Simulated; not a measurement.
# Bi₂Se₃: vibrational heat capacity

Paraguanajuatite (Bi₂Se₃) in the trigonal space group R3̄m; a = 4.130 Å and c = 28.615 Å. The phonons behind the curve were computed with PBEsol by linear response on a 3 × 3 × 3 mesh of wavevectors (a plane-wave cutoff of 420 eV and 12 × 12 × 12 k-points), at the computed lattice constants.

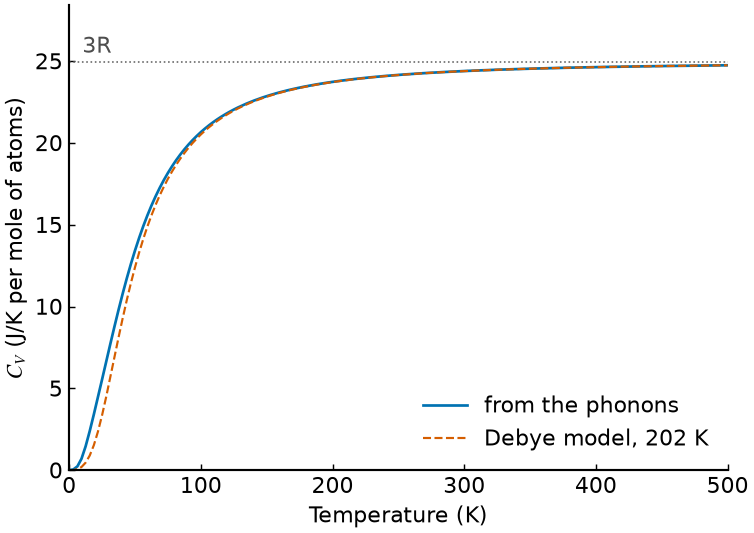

At 300 K the heat capacity is 24.4 J/K per mole of atoms, 98 % of the classical 3R = 24.9. Half of 3R is reached at 46 K and 90 % at 136 K. The highest phonon frequency is 178 cm⁻¹, which corresponds to 257 K: far below that temperature the stiffest modes are hardly excited. The dashed line is a Debye model with 202 K, taken from the second moment of the spectrum. It departs most near 25 K, where it is 2.2 J/K lower than the sum over the computed modes. The calculation is harmonic and at constant volume, so a measured heat capacity at constant pressure lies somewhat higher at high temperature.

Cost of the run (DFPT phonons, PBEsol, Bi2Se3, 5 atoms, k-mesh 12×12×12, cutoff 420 eV, q-mesh 3×3×3): 1.7 min of wall time on 1 × NVIDIA GB200 with 16 threads of Arm Neoverse V2, shared host.
